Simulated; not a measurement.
# Thermal expansion of Cu

Copper (Cu, space group Fm3̄m, No. 225), with a = 3.577 Å. Computed with r²SCAN phonons from the program in the quasi-harmonic approximation.

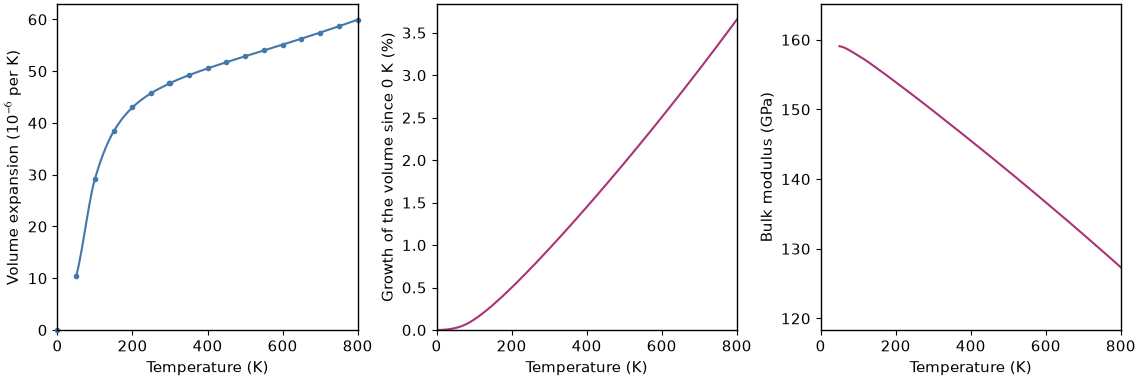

At 300 K the volume grows by 47.7 × 10⁻⁶ per kelvin, which is 15.9 × 10⁻⁶ for a length. From 0 to 800 K the volume grows by 3.65 % in all. The bulk modulus falls from 159 GPa near 0 K to 127 GPa at 800 K. These are quasi-harmonic values: phonons at several volumes, no other anharmonic effects.

The run (DFPT phonons and thermal expansion, r2SCAN, Cu, 1 atom, k-mesh 20×20×20, cutoff 580 eV, q-mesh 4×4×4) took 1.5 h on 8 threads of Intel Xeon at 2.70GHz, shared host.
